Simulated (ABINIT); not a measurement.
# Band structure of SrTaNO₂

SrTaNO₂, orthorhombic, space group Pmm2 (No. 25), a = 4.055 Å, b = 4.098 Å and c = 4.076 Å. The plot shows bands computed with LDA in ABINIT (a plane-wave cutoff of 980 eV). Dots are the computed points. Zero is the top of the valence band.

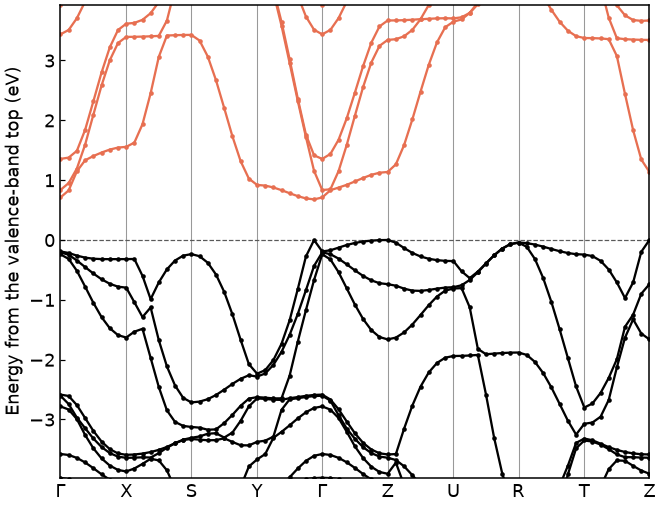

**Where on the path is the highest filled state?** At Z. Another maximum, between Γ and Y (about 12 % of the way from Γ), lies only 1 meV lower.

**Where does the lowest empty state lie?** Between Γ and Y (about 12 % of the way from Γ).

**Is the gap on this path direct, and how large is it?** It is indirect, but only by 1 meV: 0.68 eV.

The run leaves out spin–orbit coupling, which for Ta splits and shifts bands noticeably. The run says nothing on whether this crystal structure is the stable one.

Measured cost of this study's runs, whether or not they are used above (ABINIT, LDA, SrTaNO2, 5 atoms, cutoff 36 Ha), all on 4 MPI ranks of Arm Neoverse V2, shared host:

| run | k-mesh | wall time |
| --- | --- | --- |
| SCF | 6×6×6 | 1.7 min |
| bands | – | 86 s |

Each time is that of one step. Some steps read the files of earlier runs, which need not all be listed here.
